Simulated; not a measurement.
# How much light CsBr reflects

CsBr in the cubic space group Pm3̄m, with a = 4.286 Å. The response was computed with PBEsol, from independent transitions between the bands, on a mesh of 8 × 8 × 8 k-points with the bands interpolated in between, with Gaussian lines of 0.17 eV full width. The curve follows from the dielectric function.

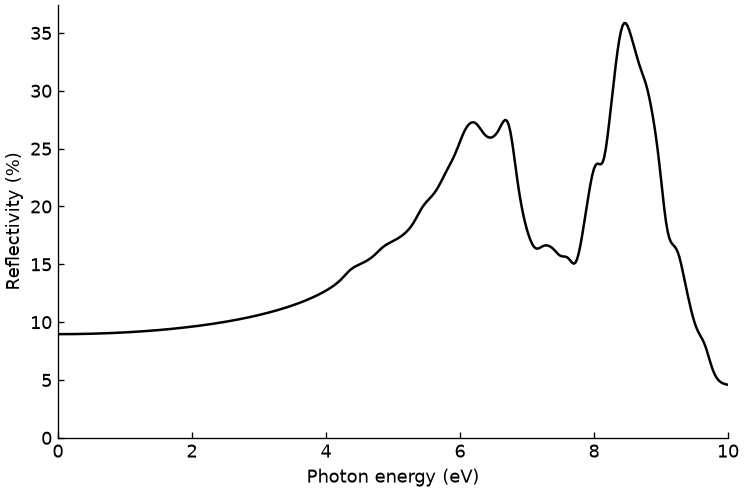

At normal incidence a surface in air reflects 9.6 % of light of 2.0 eV. In the range shown reflectivity peaks at 8.4 eV with 36 %.

Excitons, which would raise the index near the gap, are left out. Local fields are left out too. PBEsol as a rule gives too small a gap, and with it too large a refractive index.

Run time: 3.8 s on 4 threads of Intel Xeon 6975P-C (Granite Rapids), shared host (SCF, optical response and bands, PBEsol, CsBr, 2 atoms, k-mesh 5×5×5, cutoff 420 eV, dense mesh 8×8×8).
